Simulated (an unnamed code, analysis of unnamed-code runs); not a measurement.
## Spin states of V_Al in SrAl2S4 (Cccm)

Aim: which arrangement of moments on the neighbours of V_Al in SrAl2S4 (Cccm) lies lowest at charge 0? Model: a cell of 56 host atoms with 1 Al taken out, one relaxed structure.

Program: the unnamed code. Level of theory: plane-wave PAW DFT, PBEsol; single point of a defect supercell from a chosen pattern of moments, total moment held. Results are calculated unless marked as measured.

### 1. The starting structure

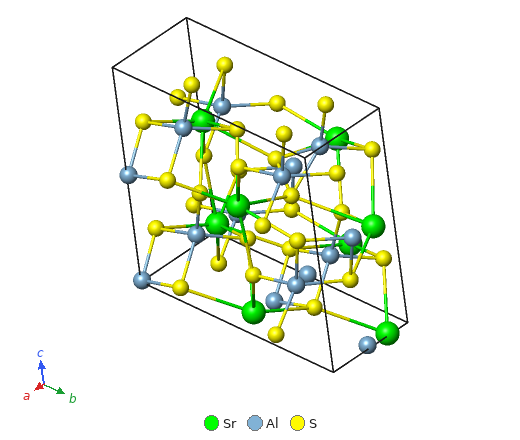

The cell as given, slightly off an axis (strontium green, aluminium light blue, sulfur yellow). Bonds to atoms that aren't drawn are left out.

The cell holds 55 atoms: 8 Sr, 15 Al and 32 S. Cell: a = 14.695 Å, b = 11.978 Å, c = 11.937 Å, α = 75.8°, β = 52.2°, γ = 52.0°. It derives from SrAl2S4 (space group Cccm). Nearest the centre at fractional (0.619, 0.381, 0.620): S53 at 1.60 Å, S47 at 1.61 Å, S30 at 2.28 Å, S27 at 2.54 Å, Al14 at 2.96 Å, Al13 at 3.15 Å, Sr4 at 3.64 Å, Sr8 at 3.65 Å.

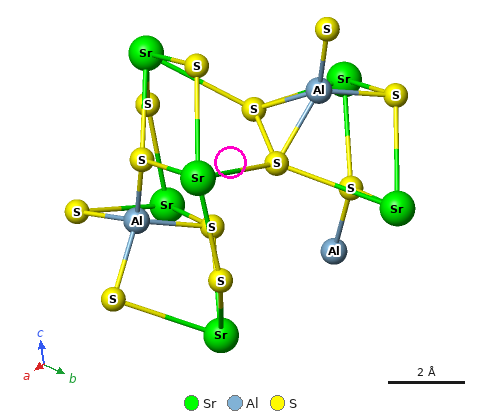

The atoms within 5 Å of the centre. A ring marks the centre wherever it is empty.

The cell's shortest repeat is 11.8 Å.

### 2. The first start

Dangling bonds can carry their moments parallel or opposed, and an SCF tends to stay where it starts, so several patterns are tried without symmetry.

Starting moments of +1, −1 or 0 μB sit on S53, S47, S30 and S27; their sum is held.

Input file signs.q0_M1.pbesol.0/input.yaml:

```yaml
crystal:
  lattice:
    - [0.0, 10.36681709, 10.41477452]
    - [5.91708563, 0.0, 10.41477452]
    - [5.91708563, 10.36681709, 0.0]
  atoms:
    - { symbol: Sr, position: [0.37542857983, 0.87670823143, 0.12704369279] }
    - { symbol: Sr, position: [0.37102741504, 0.87543064672, 0.62498731274] }
    - { symbol: Sr, position: [0.87423968978, 0.3743466661, 0.12933320552] }
    - { symbol: Sr, position: [0.87295374864, 0.3656464577, 0.62241835102] }
    - { symbol: Sr, position: [0.1231132224, 0.62438115359, 0.37937889235] }
    - { symbol: Sr, position: [0.12417401284, 0.62897467199, 0.87171783604] }
    - { symbol: Sr, position: [0.62546731415, 0.12558387422, 0.37808288287] }
    - { symbol: Sr, position: [0.63430232814, 0.12682281925, 0.86110170026] }
    - { symbol: Al, position: [0.11310271813, 0.88666692556, 0.12800632708] }
    - { symbol: Al, position: [0.11148248514, 0.88834520824, 0.61911525295] }
    - { symbol: Al, position: [0.61783356721, 0.38197187514, 0.12472493535] }
    - { symbol: Al, position: [0.38037884673, 0.61942374097, 0.38381832264] }
    - { symbol: Al, position: [0.36377220695, 0.63611073784, 0.89567892329] }
    - { symbol: Al, position: [0.88217644422, 0.11763944076, 0.38560764878] }
    - { symbol: Al, position: [0.87790221848, 0.1219260381, 0.88350853073] }
    - { symbol: Al, position: [0.37034873614, 0.13119418825, 0.36834603424] }
    - { symbol: Al, position: [0.37034510571, 0.12573407155, 0.86773634102] }
    - { symbol: Al, position: [0.87414653248, 0.6294759576, 0.36393674716] }
    - { symbol: Al, position: [0.86860794206, 0.62945667997, 0.87007383863] }
    - { symbol: Al, position: [0.13141984573, 0.36805752482, 0.12990952457] }
    - { symbol: Al, position: [0.12756166571, 0.36860490199, 0.63327782266] }
    - { symbol: Al, position: [0.63118836724, 0.87226506776, 0.12961914998] }
    - { symbol: Al, position: [0.63179463886, 0.86845458093, 0.62953837037] }
    - { symbol: S, position: [0.32049968078, 0.67926201867, 0.09761653777] }
    - { symbol: S, position: [0.31441852975, 0.6853646259, 0.5963905685] }
    - { symbol: S, position: [0.82315632801, 0.17667570642, 0.09456427147] }
    - { symbol: S, position: [0.84701965435, 0.15282770908, 0.58508657508], spin: -1.0 }
    - { symbol: S, position: [0.17812200057, 0.82170081171, 0.40687690752] }
    - { symbol: S, position: [0.16606318678, 0.83371709143, 0.91728702479] }
    - { symbol: S, position: [0.68766670499, 0.31206664959, 0.40305223298], spin: 1.0 }
    - { symbol: S, position: [0.67264348693, 0.32715557055, 0.91468248893] }
    - { symbol: S, position: [0.34512841225, 0.15973535753, 0.06823263542] }
    - { symbol: S, position: [0.33973095613, 0.15821003121, 0.57509523534] }
    - { symbol: S, position: [0.84157025431, 0.66008852715, 0.07323967929] }
    - { symbol: S, position: [0.84011888606, 0.65473799286, 0.57323361253] }
    - { symbol: S, position: [0.15746922192, 0.33996563776, 0.42757758514] }
    - { symbol: S, position: [0.1622329407, 0.34047739626, 0.9234454902] }
    - { symbol: S, position: [0.65939881202, 0.83760122102, 0.42630129707] }
    - { symbol: S, position: [0.65985753715, 0.84234099391, 0.92517321223] }
    - { symbol: S, position: [0.41870408619, 0.91807627721, 0.33144201234] }
    - { symbol: S, position: [0.42146974973, 0.90987438466, 0.82972271352] }
    - { symbol: S, position: [0.91733127312, 0.41905166485, 0.3316018135] }
    - { symbol: S, position: [0.91456385621, 0.41789880331, 0.834561118] }
    - { symbol: S, position: [0.08540147874, 0.08191851661, 0.16899137511] }
    - { symbol: S, position: [0.07887194496, 0.08607749874, 0.67018586616] }
    - { symbol: S, position: [0.58205558065, 0.58290662988, 0.17201467161] }
    - { symbol: S, position: [0.57097693393, 0.53335988161, 0.66953172086], spin: 0.0 }
    - { symbol: S, position: [0.09000002075, 0.57839577033, 0.16117060383] }
    - { symbol: S, position: [0.08172712551, 0.5811114742, 0.6684244926] }
    - { symbol: S, position: [0.5819000326, 0.08525099697, 0.16720483738] }
    - { symbol: S, position: [0.58074602983, 0.08260199675, 0.66817222708] }
    - { symbol: S, position: [0.41688677458, 0.41776022225, 0.33716339798] }
    - { symbol: S, position: [0.46771776573, 0.42898168867, 0.77263964545], spin: 1.0 }
    - { symbol: S, position: [0.91786851156, 0.91440246199, 0.33657171021] }
    - { symbol: S, position: [0.91372844892, 0.92095277663, 0.83532189043] }
  host:
    repeats: [1, 1, 1]
    atoms:
      - { symbol: Sr, position: [0.375, 0.875, 0.125] }
      - { symbol: Sr, position: [0.375, 0.875, 0.625] }
      # ... 54 more atoms of the perfect host
  symmetry: { detect: false }
basis:
  ecutwfc: 420
  xc_grid: 2
hamiltonian:
  xc: pbesol
kpoints:
  mp_grid: { grid: [1, 1, 1] }
magnetization:
  spin_polarized: true
  initial_magnetization: 1
  spin_locking: { lock_magnetization: hard }
scf:
  occupations: { method: fermi_dirac, width: 0.01 }
  max_iter: 60
  lower_state_search: "off"
output:
  forces: true
```

Command:

```
dft run input.yaml --threads 4 --pin off --max-ram 7536MiB --backend cpu --events-out ev --progress --plain --runs-dir out
```

Numbers of over 12 decimals in the logs are rounded to 6 here.

The program printed:

```text
[... repeated set-up lines and file paths are left out, and long positions are rounded to six places ...]
Engine: dft, aarch64-unknown-linux-gnu
Pseudopotentials: kind: paw
Pseudopotential: Sr, paw, valence charge 10, recommended cutoff 420 eV (normal), Sr.paw
Pseudopotential: Al, paw, valence charge 3, recommended cutoff 420 eV (normal), Al.paw
Pseudopotential: S, paw, valence charge 6, recommended cutoff 420 eV (normal), S.paw
Functional definition: PBEsol
  exchange = pbesol_x
  correlation = pbesol_c
Crystal: 55 atoms, lattice volume = 1277.713 Å³
Basis set: ecut = 420 eV, 24919 PW (Γ), exchange–correlation on 200×162×160 points (8 copies of the dense FFT grid, shifted against one another)
Bands: 214, of which v1, the nominal top of the filled ones, is band 159 counted from 1 (158 counted from 0)
Symmetry: 1 space group operations
k-points: 1
Non-local potential: Sr, projectors of the file, l = 0: 3, l = 1: 2, l = 2: 2
Non-local potential: Al, projectors of the file, l = 0: 2, l = 1: 2, l = 2: 1
Non-local potential: S, projectors of the file, l = 0: 2, l = 1: 2, l = 2: 2
PAW form: soft (Blöchl's): semilocal exchange-correlation on the pseudo side does not see the compensation charge
PAW frozen core: Sr, regenerated for the run's functional, and the local potential with it (the file was generated under x = pbe(κ = 0.804, μ = 0.219515), c = pbe(β = 0.066725))
PAW frozen core: Al, regenerated for the run's functional, and the local potential with it (the file was generated under x = pbe(κ = 0.804, μ = 0.219515), c = pbe(β = 0.066725))
PAW frozen core: S, regenerated for the run's functional, and the local potential with it (the file was generated under x = pbe(κ = 0.804, μ = 0.219515), c = pbe(β = 0.066725))
PAW one-centre angular grid: Sr, 110 points (default); XC on 64 Gauss nodes
PAW one-centre angular grid: Al, 110 points (default); XC on 64 Gauss nodes
PAW one-centre angular grid: S, 110 points (default); XC on 64 Gauss nodes
Initial density: superposition of atomic densities (chi_scale 0.1, normalization cell, long waves kept (reshape's long-wave potential 0.05 eV rms))
Starting moments: Σ|m| = 3 μB on 3 of 55 sites
Initial wavefunctions: pseudopotential atomic-orbital guess
Functional: x = pbesol(κ = 0.804, μ = 0.123457), c = pbesol(β = 0.046)
SCF iter   1: F=—  HF=-64211.135397 eV  |F-HF|=—  |Δ(HF+E_count)|=         —  Δρ=2.01e-2 (↑2.01e-2 ↓1.97e-2)  dr2=3.68e1  dr2_m=4.02e-1  M=1.000 μB ∫|m|=1.381 μB  β_m=0.30  ethr=3.10e-3  ⟨swp⟩=9.0  Hψ=2501  notcnv=0  defer=6
preconditioner: auto → Resta (q_TF=auto, 2.163 Å⁻¹)  ε∞=4.2  [insulator: Δε(μ)=0.493 eV  Ē_g=9.169 eV  σ=0.010 eV  W_gap=1.00  n_scr=192 (ndim 8)  ℏωp=16.5 eV  f_vac=0.000  D(μ)=0.00/eV (n_scr^D=0)  ε∞_Penn≈4.2]
spin=Collinear: Resta preconditioning applied to the charge; magnetization (m = ρ↑ − ρ↓) channel mixes plain (no charge-response kernel on spin).
SCF iter   2: F=—  HF=-64204.797862 eV  |F-HF|=—  |Δ(HF+E_count)|=    6.34e0  Δρ=1.46e-2 (↑1.42e-2 ↓1.46e-2)  dr2=1.64e1  dr2_m=2.77e-1  M=1.000 μB ∫|m|=1.209 μB  β_m=0.30  ethr=3.10e-3  ⟨swp⟩=4.0  Hψ=813  notcnv=0  defer=102
SCF iter   3: F=—  HF=-64199.999002 eV  |F-HF|=—  |Δ(HF+E_count)|=    4.80e0  Δρ=9.49e-3 (↑6.81e-3 ↓9.49e-3)  dr2=4.22e0  dr2_m=2.93e-1  M=1.000 μB ∫|m|=1.173 μB  β_m=0.30  ethr=3.10e-3  ⟨swp⟩=4.0  Hψ=646  notcnv=0  defer=102
SCF iter   4: F=—  HF=-64199.136462 eV  |F-HF|=—  |Δ(HF+E_count)|=   8.63e-1  Δρ=4.41e-3 (↑4.21e-3 ↓4.41e-3)  dr2=6.57e-1  dr2_m=9.97e-2  M=1.000 μB ∫|m|=1.136 μB  β_m=0.30  ethr=1.33e-3  ⟨swp⟩=4.0  Hψ=811  notcnv=0  defer=102
SCF iter   5: F=—  HF=-64199.119317 eV  |F-HF|=—  |Δ(HF+E_count)|=   1.71e-2  Δρ=3.05e-3 (↑3.05e-3 ↓3.04e-3)  dr2=2.27e-1  dr2_m=5.53e-2  M=1.000 μB ∫|m|=1.120 μB  β_m=0.30  ethr=2.07e-4  ⟨swp⟩=4.0  Hψ=640  notcnv=0  defer=102
[...]
SCF iter  12: F=—  HF=-64199.234419 eV  |F-HF|=—  |Δ(HF+E_count)|=   3.39e-5  Δρ=3.50e-5 (↑3.50e-5 ↓2.80e-5)  dr2=3.98e-5  dr2_m=7.34e-6  M=1.000 μB ∫|m|=1.101 μB  β_m=0.69  ethr=1.24e-7  ⟨swp⟩=2.5  Hψ=540  notcnv=0  defer=102
SCF iter  13: F=—  HF=-64199.235672 eV  |F-HF|=—  |Δ(HF+E_count)|=   1.25e-3  Δρ=1.04e-5 (↑1.01e-5 ↓1.04e-5)  dr2=7.73e-6  dr2_m=6.37e-7  M=1.000 μB ∫|m|=1.101 μB  β_m=0.85  ethr=1.26e-8  ⟨swp⟩=2.0  Hψ=579  notcnv=0  defer=102
SCF iter  14: F=—  HF=-64199.235689 eV  |F-HF|=—  |Δ(HF+E_count)|=   1.73e-5  Δρ=6.45e-6 (↑3.56e-6 ↓6.45e-6)  dr2=2.64e-6  dr2_m=1.04e-7  M=1.000 μB ∫|m|=1.101 μB  β_m=0.90  ethr=2.44e-9  ⟨swp⟩=2.0  Hψ=589  notcnv=0  defer=102
SCF iter  15: F=—  HF=-64199.235691 eV  |F-HF|=—  |Δ(HF+E_count)|=   2.58e-6  Δρ=2.22e-6 (↑1.74e-6 ↓2.22e-6)  dr2=4.54e-7  dr2_m=1.36e-8  M=1.000 μB ∫|m|=1.101 μB  β_m=0.95  ethr=8.31e-10  ⟨swp⟩=2.0  Hψ=579  notcnv=0  defer=102
iter 16 did not close the SCF: its close was put off for a magnetic moment that had not settled (scf_convergence_deferred on its scf_iter line)
SCF iter  16: F=-64199.235692 eV  HF=-64199.235692 eV  |F-HF|=9.09e-10  |Δ(HF+E_count)|=   6.48e-7  Δρ=1.06e-6 (↑5.75e-7 ↓1.06e-6)  dr2=5.92e-8  dr2_m=2.35e-9  M=1.000 μB ∫|m|=1.101 μB  β_m=0.96  ethr=3.15e-11  ⟨swp⟩=3.0  Hψ=1670  notcnv=0
iter 17 did not close the SCF: its close was put off for a magnetic moment that had not settled (scf_convergence_deferred on its scf_iter line)
SCF iter  17: F=-64199.235692 eV  HF=-64199.235692 eV  |F-HF|=2.62e-9  |Δ(HF+E_count)|=   3.40e-8  Δρ=4.11e-7 (↑1.82e-7 ↓4.11e-7)  dr2=8.34e-9  dr2_m=4.88e-10  M=1.000 μB ∫|m|=1.101 μB  β_m=0.98  ethr=1.87e-11  ⟨swp⟩=2.0  Hψ=1116  notcnv=0
SCF iter  18: F=-64199.235692 eV  HF=-64199.235692 eV  |F-HF|=7.28e-12  |Δ(HF+E_count)|=   3.01e-9  Δρ=5.24e-8 (↑5.03e-8 ↓5.24e-8)  dr2=1.88e-10  dr2_m=1.01e-11  M=1.000 μB ∫|m|=1.101 μB  ethr=2.63e-12  ⟨swp⟩=1.0  Hψ=1015  notcnv=0
SCF 1 converged in 18 iterations: F = -64199.235692 eV  dr2 = 1.88e-10
[...]
SCF converged after 18 iterations
Stability checked in part: among states of this total moment the steps that led to this state did not find it unstable. No probe was made; neither looks for a lower state of another moment (fixed_total_moment; see scf.lower_state_search)
Magnetization: 1.0000 μB (159.0000 up, 158.0000 down)
Absolute magnetization: 1.0998 μB (∫|ρ↑−ρ↓|, with the PAW one-centre terms)
Spin contamination: 0.0025 ħ² per cell (⟨S²⟩ above its minimum at these occupations)
Per-site moments (μB) at R_I (Å): [(0.000145055, 1.265170), (0.000439474, 1.241232), (0.00219007, 1.244260), [... 52 left out ...]
Free energy (F): -64199.235692 eV
Harris-Foulkes:  -64199.235692 eV  (|F-HF|=7.28e-12)
Internal energy: -64199.235692 eV  (E = F + TS)
E sigma→0 (E₀):  -64199.235692 eV
Fermi energy:    4.833639 (↑ 5.748812, ↓ 4.833632) eV
--- Per-component energies (eV) ---
  E_band       = -1030.438425
  E_kinetic    = 5754.561590
  E_local      = -10405.725465  (includes V_loc(G=0)·N_el)
  E_nonlocal   = 2692.724429
  E_hartree    = 3012.361315
  E_xc         = -5057.861147
  E_vxc        = -4548.167166  (∫ρ·V_xc dr)
  E_paw        = -46672.555584  (= ΣΔE_a)
  E_vpaw       = -548.554210  (= ΣTr[D̂ρ^β])
  E_aug_tail   = 0.000002  (compensation charges beyond the density's cutoff)
  E_ewald      = -13526.085075
  E_core_change = 3.344242  (= ΣΔE_core)
  E_smearing   = -0.000000  (= −TS)
  E_closure    = 0.000000  (closes the sum)
  Σ components = -64199.235692   (vs F -64199.235692, Δ=0.00e0)
--- Forces (eV/Å), atoms counted from 1 ---
  atom   1  Sr     0.00009041    -0.00047342    -0.00014230
  atom   2  Sr     0.00041349    -0.00067056     0.00025301
  [... 1 atom left out ...]
  atom   4  Sr    -0.00009745     0.00032018    -0.00038573
  [... 3 atoms left out ...]
  atom   8  Sr    -0.00014117     0.00011047    -0.00004949
  [... 4 atoms left out ...]
  atom  13  Al     0.00203956    -0.00049195     0.00017705
  atom  14  Al    -0.00022673    -0.00085659    -0.00017528
  [... 10 atoms left out ...]
  atom  25  S     -0.00146038     0.00199989     0.00019265
  [... 1 atom left out ...]
  atom  27  S     -0.00006001     0.00147076     0.00004954
  [... 2 atoms left out ...]
  atom  30  S     -0.00025408    -0.00092684     0.00002931
  [... 11 atoms left out ...]
  atom  42  S     -0.00018550     0.00014202     0.00022605
  [... 4 atoms left out ...]
  atom  47  S     -0.00151270    -0.00022169    -0.00828490
  [... 5 atoms left out ...]
  atom  53  S     -0.00056518     0.00076730     0.00768363
  [... 2 atoms left out ...]
  max |Σ_I F_I| component: 2.85e-6 eV/Å
```

Elapsed: 29 s, on 4 threads of Arm Neoverse V1, shared host; peak memory 1.9 GiB; 1.9 min of CPU time.

The column dr2 measures how far the density is from self-consistency, as an energy; F and HF (Harris–Foulkes) agree once it is small.

### 3. All starts

The runs differ in the starting moments and the total held.

| functional | start | total (μB) | E = F + TS over the lowest (eV) | S53 | S47 | S30 | S27 | ∫\|m\| (μB) |
| --- | --- | --- | --- | --- | --- | --- | --- | --- |
| PBEsol | 1 0 1 -1 | 1 | 0.000 | 0.01 | 0.01 | 0.26 | 0.18 | 1.10 |
| PBEsol | 1 -1 0 1 | 1 | 0.000 | 0.01 | 0.01 | 0.26 | 0.18 | 1.10 |
| PBEsol | 0 0 1 0 | 1 | 0.000 | 0.01 | 0.01 | 0.26 | 0.18 | 1.10 |
| PBEsol | 1 0 0 0 | 1 | 0.000 | 0.01 | 0.01 | 0.26 | 0.18 | 1.10 |
| PBEsol | 1 1 1 0 | 3 | 2.217 | 0.42 | 0.41 | 0.28 | 0.19 | 3.13 |
| PBEsol | 0 1 1 1 | 3 | 2.217 | 0.42 | 0.41 | 0.28 | 0.19 | 3.13 |

### 4. Results

```json
{
  "lowest total moment (PBEsol)": "1 μB",
  "next total moment (PBEsol)": "3 μB, 2.217 eV higher"
}
```

In words: Under PBEsol the 6 starts end in 2 distinct energies; a total of 1 μB lies lowest, 2.217 eV under 3 μB. In the lowest state the spheres of these neighbours hold 0.46 of the 1 μB, so most of the spin lies outside them or farther off. All runs stand on the structure relaxed at a total moment of 1 μB, which favours that state; relaxing each could change the order of states within some tenths of an eV. Keep in mind: sampling at the zone centre alone can move energies of charged and open-shell states by tenths of an eV or more in cells of this size; PBEsol makes the gap too small and tends to spread out bound carriers.

[Logs are printed without paths, hosts, clocks, repeated set-up lines and the standing remarks that a program may print on its own settings, such as how far it seeks lower states.]

[Hosts, paths, dates, database ids (printed as entryN), source tags and the programs' standing remarks are cut or masked in the printed files.]

[For some hosts the program warned that the k-mesh of the response run may be too coarse for force constants and the static dielectric constant; such warnings are not shown here.]
